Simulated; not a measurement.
CH4AlF2N: single-point calculation

The run: single-point calculation of CH4AlF2N. Method and program: RKS r2SCAN-D4/def2-TZVPP.

The geometry comes from this level: PBE0-D4/def2-TZVP.

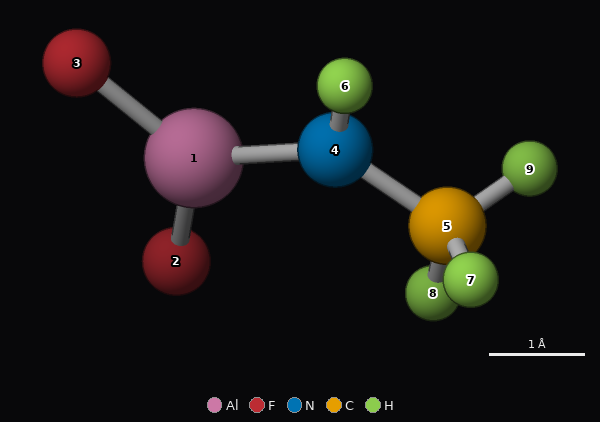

Fig. 1: The structure (ball-and-stick view, seen at an oblique angle; atoms are numbered from 1 in the order of the input). Sticks mark near contacts.

Summary

- outcome: converged
- total energy: −14627.4043 eV
- mean-field energy: −14627.3675 eV
- dispersion energy: −0.0368 eV
- SCF solution under orbital rotations: stable
- hardware: 8 threads of Intel Xeon, 31 GiB of memory available, shared host
- wall time: 1.1 s (CPU time 6.2 s)
- peak memory: 0.51 GiB

The input
```yaml
crystal:
  periodic: [false, false, false]
  atoms:
    - {symbol: Al, position_ang: [-0.944095, 0.369424, 0.845727]}
    - {symbol: F, position_ang: [-1.986134, 1.086665, -0.200063]}
    - {symbol: F, position_ang: [-1.068192, 0.710062, 2.446088]}
    - {symbol: N, position_ang: [0.274175, -0.736728, 0.259156]}
    - {symbol: C, position_ang: [0.521793, -1.146941, -1.109774]}
    - {symbol: H, position_ang: [0.907330, -1.170614, 0.913034]}
    - {symbol: H, position_ang: [0.396289, -2.226860, -1.245129]}
    - {symbol: H, position_ang: [-0.182814, -0.651914, -1.780814]}
    - {symbol: H, position_ang: [1.530774, -0.880353, -1.443140]}
basis:
  gaussian: {orbitals: def2-TZVPP}
hamiltonian: {xc: r2scan, dispersion: d4}
```

Command:
```bash
dft run in.yaml --threads 8 --pin off --events-out ev --progress --plain --max-ram 19148MiB
```

The program's output
```
Functional definition: r2SCAN
  name "r2SCAN"
  cite "Furness, Kaplan, Ning, Perdew & Sun, J. Phys. Chem. Lett. 11, 8208 (2020) doi:10.1021/acs.jpclett.0c02405"
  cite "Furness, Kaplan, Ning, Perdew & Sun, J. Phys. Chem. Lett. 11, 9248 (2020) doi:10.1021/acs.jpclett.0c03077"
  parent r2scan
  parameter k0 = 0.174
  parameter k1 = 0.065
  parameter a1 = 4.9479
  exchange = r2scan_x(k0 = k0, k1 = k1, a1 = a1)
  correlation = r2scan_c
1152 factors; their error is unknown
mean field evaluation 1: about -14613.5881 eV, gradient 8.7e1 eV
mean field evaluation 2: about -14579.1522 eV, gradient 1.5e2 eV
mean field evaluation 4: about -14627.0999 eV, gradient 1.3e1 eV
mean field evaluation 8: about -14627.3851 eV, gradient 2.9e-1 eV
mean field evaluation 16: about -14627.3675 eV, gradient 2.3e-4 eV
mean field -14627.36750411 eV, -537.5458409903 hartree, gradient 4.7e-5 eV, S^2 0.000000; 0 other end points of the search recorded, 0 dependent functions left out
reference -14627.36751821 eV, -537.5458415086 hartree; 24, 24 occupied and 198, 198 virtual orbitals, 1152 factors
Total energy: -14627.40432547 eV, -537.5471941502 hartree
```
